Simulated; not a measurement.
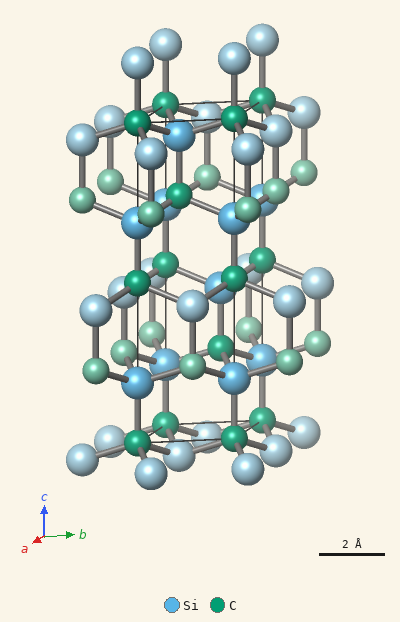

*The input geometry (ball-and-stick view of the cell of the calculation, seen slightly off an axis; neighbours outside the cell are drawn fainter).*

Near neighbours in the crystal (not all of them lie inside the picture): Si has 4 C at 1.88 to 1.89 Å; C has 4 Si at 1.88 to 1.89 Å.

**Geometry relaxation of SiC (part 1 of 2)**

- system: SiC (P6₃mc, 8 atoms in the cell)
- method: DFT, PBE, plane waves, PAW, no spin polarisation

The structure derives from a Materials Project entry.

### Input file
```yaml
crystal:
  lattice:
    - [3.07569415, 0.0, 0.0]
    - [-1.53784707, 2.66362927, 0.0]
    - [0.0, 0.0, 10.07064648]
  atoms:
    - { symbol: Si, position: [0.66666667, 0.33333333, 0.93784198] }
    - { symbol: Si, position: [0.33333333, 0.66666667, 0.43784198] }
    - { symbol: Si, position: [0.0, 0.0, 0.68789438] }
    - { symbol: Si, position: [0.0, 0.0, 0.18789438] }
    - { symbol: C, position: [0.66666667, 0.33333333, 0.74980259] }
    - { symbol: C, position: [0.33333333, 0.66666667, 0.24980259] }
    - { symbol: C, position: [0.0, 0.0, 0.50046005] }
    - { symbol: C, position: [0.0, 0.0, 0.00046005] }
basis:
  ecutwfc: 420
kpoints:
  mp_grid: { grid: [12, 12, 4] }
hamiltonian:
  xc: pbe
scf:
  occupations: { method: gaussian, width: 0.02 }
  mixing: { algorithm: anderson, beta: 0.1 }
  initial_density: { chi_scale: 0.0 }
  lower_state_search: "off"
output:
  forces: true
  eigenvalues: true
  stress: true
relax:
  adjacent_minimum: "off"
  f_tol: 0.005
  max_steps: 80
  cell: { stress_tol: 0.05 }
```

Launched with:
```bash
dft run input.yaml --threads 4 --pin off --max-ram 8192MiB --backend cpu --events-out ev --progress --plain --runs-dir out
```

### Output
```
Engine: dft, aarch64-unknown-linux-gnu
Pseudopotentials: kind: paw
Pseudopotential: Si, paw, valence charge 4, recommended cutoff 420 eV (normal), Si.paw
Pseudopotential: C, paw, valence charge 4, recommended cutoff 420 eV (normal), C.paw
Functional definition: PBE
  parameter kappa = 0.804
  parameter beta = 0.06672455060314922
  exchange = pbe_x(kappa = kappa, mu = beta*pi^2/3)
  correlation = pbe_c(beta = beta)
Crystal: 8 atoms, lattice volume = 82.504 Å³
Basis set: ecut = 420 eV, 1605 PW (Γ), exchange–correlation on 48×48×144 points (8 copies of the dense FFT grid, shifted against one another)
Bands: 24, of which v1, the nominal top of the filled ones, is band 16 counted from 1 (15 counted from 0)
Symmetry: 12 space group operations
Space group: P63mc (ITA 186), of the structure as read, at distance tolerance 4.4e-5 Å
k-points: 57 of 576 (time reversal used)
Non-local potential: Si, projectors of the file, l = 0: 2, l = 1: 2, l = 2: 2
Non-local potential: C, projectors of the file, l = 0: 2, l = 1: 2, l = 2: 1
PAW form: soft (Blöchl's): semilocal exchange-correlation on the pseudo side does not see the compensation charge
PAW one-centre angular grid: Si, 110 points (default); XC on 64 Gauss nodes
PAW one-centre angular grid: C, 110 points (default); XC on 64 Gauss nodes
Initial density: superposition of atomic densities (chi_scale 0, normalization cell)
Initial wavefunctions: pseudopotential atomic-orbital guess
Functional: x = pbe(κ = 0.804, μ = 0.2195149727645171), c = pbe(β = 0.06672455060314922)
SCF iter   1: F=—  HF=-3555.787645 eV  |F-HF|=—  |Δ(HF+E_count)|=         —  Δρ=1.53e-1  dr2=2.36e1  ethr=3.10e-3  ⟨swp⟩=6.2  Hψ=7261  notcnv=0
preconditioner: auto → none  [insulator: Δε(μ)=4.169 eV  Ē_g=12.896 eV  σ=0.020 eV  W_gap=1.00  n_scr=6 (ndim 8)  ℏωp=23.1 eV  f_vac=0.000  D(μ)=0.00/eV (n_scr^D=0)  ε∞_Penn≈4.2]
SCF iter   2: F=—  HF=-3552.777135 eV  |F-HF|=—  |Δ(HF+E_count)|=    3.01e0  Δρ=1.18e-1  dr2=1.40e1  ethr=3.10e-3  ⟨swp⟩=2.3  Hψ=2868  notcnv=0  defer=153  κ⁻¹=1.0e0(r=1)
SCF iter   3: F=—  HF=-3548.677489 eV  |F-HF|=—  |Δ(HF+E_count)|=    4.10e0  Δρ=3.62e-2  dr2=5.63e-1  ethr=3.10e-3  ⟨swp⟩=4.8  Hψ=3473  notcnv=0  defer=154  κ⁻¹=2.8e-5(r=2)
SCF iter   4: F=—  HF=-3548.651418 eV  |F-HF|=—  |Δ(HF+E_count)|=   2.61e-2  Δρ=1.79e-2  dr2=1.45e-1  ethr=1.76e-3  ⟨swp⟩=1.1  Hψ=1820  notcnv=0  defer=161  κ⁻¹=3.5e-6(r=3)
SCF iter   5: F=—  HF=-3548.627549 eV  |F-HF|=—  |Δ(HF+E_count)|=   2.39e-2  Δρ=3.50e-3  dr2=4.68e-3  ethr=4.53e-4  ⟨swp⟩=2.2  Hψ=2173  notcnv=0  defer=171  κ⁻¹=3.4e-7(r=4)
SCF iter   6: F=—  HF=-3548.630421 eV  |F-HF|=—  |Δ(HF+E_count)|=   2.87e-3  Δρ=2.92e-3  dr2=6.44e-3  ethr=1.46e-5  ⟨swp⟩=2.0  Hψ=2342  notcnv=0  defer=171  κ⁻¹=8.0e-8(r=5)
SCF iter   7: F=—  HF=-3548.628652 eV  |F-HF|=—  |Δ(HF+E_count)|=   1.77e-3  Δρ=3.22e-4  dr2=5.97e-5  ethr=1.46e-5  ⟨swp⟩=2.0  Hψ=2387  notcnv=0  defer=171  κ⁻¹=3.6e-8(r=6)
SCF iter   8: F=—  HF=-3548.628617 eV  |F-HF|=—  |Δ(HF+E_count)|=   3.59e-5  Δρ=3.91e-4  dr2=1.04e-4  ethr=1.86e-7  ⟨swp⟩=2.0  Hψ=2142  notcnv=0  defer=171  κ⁻¹=2.7e-9(r=7)
SCF iter   9: F=—  HF=-3548.628604 eV  |F-HF|=—  |Δ(HF+E_count)|=   1.30e-5  Δρ=3.21e-4  dr2=6.25e-5  ethr=1.86e-7  ⟨swp⟩=1.0  Hψ=1197  notcnv=0  defer=171  κ⁻¹=2.2e-10(r=7)
SCF iter  10: F=—  HF=-3548.628590 eV  |F-HF|=—  |Δ(HF+E_count)|=   1.34e-5  Δρ=1.69e-4  dr2=1.81e-5  ethr=1.86e-7  ⟨swp⟩=2.0  Hψ=1752  notcnv=0  defer=171  κ⁻¹=5.5e-10(r=7)
SCF iter  11: F=—  HF=-3548.628585 eV  |F-HF|=—  |Δ(HF+E_count)|=   5.57e-6  Δρ=2.92e-5  dr2=7.12e-7  ethr=5.65e-8  ⟨swp⟩=2.6  Hψ=1984  notcnv=0  defer=171  κ⁻¹=2.4e-9(r=7)
SCF iter  12: F=-3548.628584 eV  HF=-3548.628584 eV  |F-HF|=2.42e-8  |Δ(HF+E_count)|=   1.27e-7  Δρ=9.08e-6  dr2=5.26e-8  ethr=3.13e-10  ⟨swp⟩=10.6  Hψ=8038  notcnv=0
SCF 1 converged in 12 iterations: F = -3548.628584 eV  dr2 = 5.26e-8
  greatest PAW one-centre occupation: 0.646 electrons in one spin orbital (limit 2), on the C atom at site 5 (counted from 0), in its partial waves of l = 0
relax step   1: F+E_penalty+E_count = -3548.62858445 eV  Δ(F+E_penalty+E_count) = +0.000e0 eV  max|allowed force component| = 6.270e-3 eV/Å  Δτ_max = 0.0000 Å  P = +3.920 GPa  Ω = 82.504 Å³  (12 SCF iters, dr2 threshold 1.00e-7 eV, accepted)
Crystal: 8 atoms, lattice volume = 83.284 Å³
Initial density: handed on by an earlier stage of this run
Initial wavefunctions: those handed on with the density
iter 1 solved again at ethr=1.83e-5 eV; its pass at ethr=3.10e-3 eV (dr2=5.87e-3 eV) is discarded
SCF iter   1: F=—  HF=-3548.642890 eV  |F-HF|=—  |Δ(HF+E_count)|=         —  Δρ=2.34e-3  dr2=5.65e-3  ethr=1.83e-5  ⟨swp⟩=2.9  Hψ=6719  notcnv=0
preconditioner: auto → none  [insulator: Δε(μ)=2.201 eV  Ē_g=11.887 eV  σ=0.020 eV  W_gap=1.00  n_scr=6 (ndim 8)  ℏωp=23.0 eV  f_vac=0.000  D(μ)=0.00/eV (n_scr^D=0)  ε∞_Penn≈4.7]
SCF iter   2: F=—  HF=-3548.642175 eV  |F-HF|=—  |Δ(HF+E_count)|=   7.15e-4  Δρ=1.81e-3  dr2=3.44e-3  ethr=1.77e-5  ⟨swp⟩=1.0  Hψ=1368  notcnv=0  κ⁻¹=1.0e0(r=1)
SCF iter   3: F=—  HF=-3548.641146 eV  |F-HF|=—  |Δ(HF+E_count)|=   1.03e-3  Δρ=3.68e-4  dr2=9.19e-5  ethr=1.07e-5  ⟨swp⟩=2.0  Hψ=2407  notcnv=0  κ⁻¹=7.9e-6(r=2)
SCF iter   4: F=—  HF=-3548.641037 eV  |F-HF|=—  |Δ(HF+E_count)|=   1.09e-4  Δρ=2.04e-4  dr2=4.24e-5  ethr=2.87e-7  ⟨swp⟩=2.1  Hψ=2204  notcnv=0  κ⁻¹=6.4e-6(r=3)
SCF iter   5: F=—  HF=-3548.641030 eV  |F-HF|=—  |Δ(HF+E_count)|=   6.85e-6  Δρ=4.42e-5  dr2=1.20e-6  ethr=1.32e-7  ⟨swp⟩=2.2  Hψ=2299  notcnv=0  κ⁻¹=6.2e-7(r=4)
SCF iter   6: F=-3548.641030 eV  HF=-3548.641031 eV  |F-HF|=2.16e-7  |Δ(HF+E_count)|=   3.33e-7  Δρ=2.72e-5  dr2=6.13e-7  ethr=2.50e-9  ⟨swp⟩=5.5  Hψ=5592  notcnv=0
SCF 2 converged in 6 iterations: F = -3548.641030 eV  dr2 = 6.13e-7
  greatest PAW one-centre occupation: 0.645 electrons in one spin orbital (limit 2), on the C atom at site 5 (counted from 0), in its partial waves of l = 0
relax step   2: F+E_penalty+E_count = -3548.64103029 eV  Δ(F+E_penalty+E_count) = -1.245e-2 eV  max|allowed force component| = 5.715e-3 eV/Å  Δτ_max = 0.0002 Å  P = +1.780 GPa  Ω = 83.284 Å³  energy of the carried Pulay correction = -1.398e-3 eV  (6 SCF iters, dr2 threshold 8.00e-7 eV, accepted)
Crystal: 8 atoms, lattice volume = 83.946 Å³
Basis set: ecut = 420 eV, 1629 PW (Γ), exchange–correlation on 48×48×144 points (8 copies of the dense FFT grid, shifted against one another)
iter 1 solved again at ethr=1.32e-5 eV; its pass at ethr=3.10e-3 eV (dr2=4.24e-3 eV) is discarded
SCF iter   1: F=—  HF=-3548.644944 eV  |F-HF|=—  |Δ(HF+E_count)|=         —  Δρ=1.97e-3  dr2=4.07e-3  ethr=1.32e-5  ⟨swp⟩=2.8  Hψ=6628  notcnv=0
preconditioner: auto → none  [insulator: Δε(μ)=2.201 eV  Ē_g=11.832 eV  σ=0.020 eV  W_gap=1.00  n_scr=6 (ndim 8)  ℏωp=22.9 eV  f_vac=0.000  D(μ)=0.00/eV (n_scr^D=0)  ε∞_Penn≈4.8]
SCF iter   2: F=—  HF=-3548.644432 eV  |F-HF|=—  |Δ(HF+E_count)|=   5.12e-4  Δρ=1.52e-3  dr2=2.47e-3  ethr=1.27e-5  ⟨swp⟩=1.0  Hψ=1368  notcnv=0  κ⁻¹=1.0e0(r=1)
SCF iter   3: F=—  HF=-3548.643698 eV  |F-HF|=—  |Δ(HF+E_count)|=   7.34e-4  Δρ=3.10e-4  dr2=6.60e-5  ethr=7.71e-6  ⟨swp⟩=2.0  Hψ=2163  notcnv=0  κ⁻¹=8.7e-6(r=2)
SCF iter   4: F=—  HF=-3548.643583 eV  |F-HF|=—  |Δ(HF+E_count)|=   1.15e-4  Δρ=1.68e-4  dr2=2.84e-5  ethr=2.06e-7  ⟨swp⟩=2.4  Hψ=2287  notcnv=0  κ⁻¹=6.8e-6(r=3)
SCF iter   5: F=—  HF=-3548.643580 eV  |F-HF|=—  |Δ(HF+E_count)|=   3.33e-6  Δρ=3.83e-5  dr2=8.95e-7  ethr=8.87e-8  ⟨swp⟩=2.0  Hψ=2280  notcnv=0  κ⁻¹=6.7e-7(r=4)
SCF iter   6: F=-3548.643580 eV  HF=-3548.643580 eV  |F-HF|=3.52e-9  |Δ(HF+E_count)|=   1.96e-7  Δρ=2.29e-5  dr2=3.56e-7  ethr=2.50e-9  ⟨swp⟩=5.6  Hψ=5357  notcnv=0
SCF 3 converged in 6 iterations: F = -3548.643580 eV  dr2 = 3.56e-7
  greatest PAW one-centre occupation: 0.644 electrons in one spin orbital (limit 2), on the C atom at site 5 (counted from 0), in its partial waves of l = 0
relax step   3: F+E_penalty+E_count = -3548.64357986 eV  Δ(F+E_penalty+E_count) = -2.550e-3 eV  max|allowed force component| = 3.029e-4 eV/Å  Δτ_max = 0.0002 Å  P = +0.037 GPa  Ω = 83.946 Å³  energy of the carried Pulay correction = -2.573e-3 eV  (6 SCF iters, dr2 threshold 8.00e-7 eV, accepted)
Crystal: 8 atoms, lattice volume = 83.960 Å³
iter 1 solved again at ethr=1.70e-8 eV; its pass at ethr=3.10e-3 eV (dr2=5.44e-6 eV) is discarded
SCF iter   1: F=—  HF=-3548.643667 eV  |F-HF|=—  |Δ(HF+E_count)|=         —  Δρ=8.74e-5  dr2=6.45e-6  ethr=1.70e-8  ⟨swp⟩=2.0  Hψ=7069  notcnv=0
preconditioner: auto → none  [insulator: Δε(μ)=2.225 eV  Ē_g=11.841 eV  σ=0.020 eV  W_gap=1.00  n_scr=6 (ndim 8)  ℏωp=22.9 eV  f_vac=0.000  D(μ)=0.00/eV (n_scr^D=0)  ε∞_Penn≈4.7]
SCF iter   2: F=—  HF=-3548.643558 eV  |F-HF|=—  |Δ(HF+E_count)|=   1.09e-4  Δρ=7.25e-5  dr2=4.14e-6  ethr=1.70e-8  ⟨swp⟩=1.0  Hψ=1368  notcnv=0  κ⁻¹=1.0e0(r=1)
SCF iter   3: F=—  HF=-3548.643557 eV  |F-HF|=—  |Δ(HF+E_count)|=   1.03e-6  Δρ=3.27e-5  dr2=5.79e-7  ethr=1.29e-8  ⟨swp⟩=2.6  Hψ=2347  notcnv=0  κ⁻¹=3.7e-4(r=2)
SCF iter   4: F=—  HF=-3548.643557 eV  |F-HF|=—  |Δ(HF+E_count)|=   1.11e-8  Δρ=1.92e-5  dr2=2.36e-7  ethr=1.81e-9  ⟨swp⟩=2.7  Hψ=2352  notcnv=0  κ⁻¹=1.4e-4(r=3)
SCF iter   5: F=—  HF=-3548.643557 eV  |F-HF|=—  |Δ(HF+E_count)|=   2.45e-8  Δρ=7.97e-6  dr2=3.17e-8  ethr=7.37e-10  ⟨swp⟩=2.5  Hψ=2169  notcnv=0  κ⁻¹=2.0e-5(r=4)
SCF iter   6: F=-3548.643557 eV  HF=-3548.643557 eV  |F-HF|=6.42e-10  |Δ(HF+E_count)|=   4.91e-9  Δρ=4.17e-6  dr2=9.49e-9  ethr=4.99e-11  ⟨swp⟩=4.0  Hψ=4210  notcnv=0
SCF 4 converged in 6 iterations: F = -3548.643557 eV  dr2 = 9.49e-9
relax step   4: F+E_penalty+E_count = -3548.64355654 eV  Δ(F+E_penalty+E_count) = +2.332e-5 eV  max|allowed force component| = 4.515e-3 eV/Å  Δτ_max = 0.0003 Å  P = -0.001 GPa  Ω = 83.960 Å³  energy of the carried Pulay correction = -2.598e-3 eV  (6 SCF iters, dr2 threshold 1.60e-8 eV, accepted)
iter 1 solved again at ethr=3.32e-9 eV; its pass at ethr=3.10e-3 eV (dr2=1.06e-6 eV) is discarded
SCF iter   1: F=—  HF=-3548.643671 eV  |F-HF|=—  |Δ(HF+E_count)|=         —  Δρ=3.62e-5  dr2=1.28e-6  ethr=3.32e-9  ⟨swp⟩=2.0  Hψ=7069  notcnv=0
preconditioner: auto → none  [insulator: Δε(μ)=2.224 eV  Ē_g=11.841 eV  σ=0.020 eV  W_gap=1.00  n_scr=6 (ndim 8)  ℏωp=22.9 eV  f_vac=0.000  D(μ)=0.00/eV (n_scr^D=0)  ε∞_Penn≈4.7]
SCF iter   2: F=—  HF=-3548.643563 eV  |F-HF|=—  |Δ(HF+E_count)|=   1.09e-4  Δρ=3.13e-5  dr2=8.51e-7  ethr=3.32e-9  ⟨swp⟩=2.4  Hψ=2066  notcnv=0  κ⁻¹=1.0e0(r=1)
SCF iter   3: F=—  HF=-3548.643562 eV  |F-HF|=—  |Δ(HF+E_count)|=   2.29e-7  Δρ=1.66e-5  dr2=1.76e-7  ethr=2.66e-9  ⟨swp⟩=2.7  Hψ=2074  notcnv=0  κ⁻¹=2.1e-3(r=2)
SCF iter   4: F=—  HF=-3548.643562 eV  |F-HF|=—  |Δ(HF+E_count)|=   2.95e-8  Δρ=1.17e-5  dr2=8.36e-8  ethr=5.50e-10  ⟨swp⟩=1.0  Hψ=1368  notcnv=0  κ⁻¹=9.3e-4(r=3)
SCF iter   5: F=-3548.643562 eV  HF=-3548.643562 eV  |F-HF|=2.34e-10  |Δ(HF+E_count)|=   1.96e-8  Δρ=2.69e-6  dr2=2.54e-9  ethr=3.91e-11  ⟨swp⟩=3.1  Hψ=5274  notcnv=0
SCF 5 converged in 5 iterations: F = -3548.643562 eV  dr2 = 2.54e-9
relax step   5: F+E_penalty+E_count = -3548.64356225 eV  Δ(F+E_penalty+E_count) = -5.709e-6 eV  max|allowed force component| = 1.126e-4 eV/Å  Δτ_max = 0.0002 Å  P = +0.000 GPa  Ω = 83.960 Å³  energy of the carried Pulay correction = -2.598e-3 eV  (5 SCF iters, dr2 threshold 1.25e-8 eV, accepted)
Initial wavefunctions: pseudopotential atomic-orbital guess (no wavefunctions were taken with the density)
iter 1 solved again at ethr=7.68e-8 eV; its pass at ethr=3.10e-3 eV (dr2=2.46e-5 eV) is discarded
SCF iter   1: F=—  HF=-3548.646489 eV  |F-HF|=—  |Δ(HF+E_count)|=         —  Δρ=8.02e-5  dr2=8.57e-7  ethr=7.68e-8  ⟨swp⟩=3.0  Hψ=11533  notcnv=0
SCF iter   2: F=—  HF=-3548.646380 eV  |F-HF|=—  |Δ(HF+E_count)|=   1.09e-4  Δρ=7.19e-5  dr2=6.43e-7  ethr=2.68e-9  ⟨swp⟩=2.4  Hψ=2146  notcnv=0  κ⁻¹=1.0e0(r=1)
SCF iter   3: F=—  HF=-3548.646381 eV  |F-HF|=—  |Δ(HF+E_count)|=   1.39e-6  Δρ=3.67e-5  dr2=1.49e-7  ethr=2.01e-9  ⟨swp⟩=2.6  Hψ=2329  notcnv=0  κ⁻¹=3.2e-3(r=2)
SCF iter   4: F=—  HF=-3548.646381 eV  |F-HF|=—  |Δ(HF+E_count)|=   3.04e-7  Δρ=2.54e-5  dr2=9.14e-8  ethr=4.67e-10  ⟨swp⟩=1.0  Hψ=1368  notcnv=0  κ⁻¹=1.3e-3(r=3)
SCF iter   5: F=—  HF=-3548.646382 eV  |F-HF|=—  |Δ(HF+E_count)|=   2.64e-7  Δρ=1.64e-6  dr2=8.30e-10  ethr=2.86e-10  ⟨swp⟩=2.1  Hψ=2148  notcnv=0  κ⁻¹=1.6e-7(r=4)
SCF iter   6: F=—  HF=-3548.646382 eV  |F-HF|=—  |Δ(HF+E_count)|=  2.96e-10  Δρ=1.97e-6  dr2=1.84e-9  ethr=2.59e-12  ⟨swp⟩=2.7  Hψ=2337  notcnv=0  κ⁻¹=1.2e-7(r=5)
SCF iter   7: F=—  HF=-3548.646382 eV  |F-HF|=—  |Δ(HF+E_count)|=  4.18e-10  Δρ=5.96e-7  dr2=2.10e-10  ethr=2.59e-12  ⟨swp⟩=2.2  Hψ=2157  notcnv=0  κ⁻¹=6.5e-8(r=6)
SCF iter   8: F=-3548.646382 eV  HF=-3548.646382 eV  |F-HF|=5.05e-11  |Δ(HF+E_count)|=  4.68e-11  Δρ=3.01e-7  dr2=6.71e-11  ethr=1.00e-12  ⟨swp⟩=4.9  Hψ=4636  notcnv=0
SCF 6 converged in 8 iterations: F = -3548.646382 eV  dr2 = 6.71e-11
relax step   6: F+E_penalty+E_count = -3548.64638163 eV  Δ(F+E_penalty+E_count) = -2.819e-3 eV  max|allowed force component| = 9.041e-5 eV/Å  Δτ_max = 0.0000 Å  P = +0.057 GPa  Ω = 83.960 Å³  stress off target by 5.68e-2 GPa  SCF on the basis re-selected at this cell (its energy is not comparable with the rows above)  (8 SCF iters)
basis re-selected at this cell: Δ(F+E_penalty+E_count) = -2.819e-3 eV, ΔP = +0.057 GPa vs the last step (what re-selecting the basis moved, of the pressure what is left beyond the Pulay correction that the steps carried, after the strain that the cell walked since its last selection, with what the two solves' SCF thresholds leave and, on support functions, any second-order correction that the steps lacked; it is no measure of the basis error at this ecutwfc). This SCF's stress stands 5.68e-2 GPa from its target on what of the cell is left free (relax.cell.stress_tol is 5.00e-2 GPa) and its largest allowed force component is 9.04e-5 eV/Å (relax.f_tol is 5.00e-3 eV/Å): not within both, so this SCF does not close the relaxation
Crystal: 8 atoms, lattice volume = 83.982 Å³
iter 1 solved again at ethr=1.40e-8 eV; its pass at ethr=3.10e-3 eV (dr2=4.48e-6 eV) is discarded
```

Run time: the run behind this (8 atoms in its input) took 43 s (wall time) on 4 threads of Arm Neoverse N1, with a peak memory of 0.4 GiB. The host was shared, and the program was a development build.
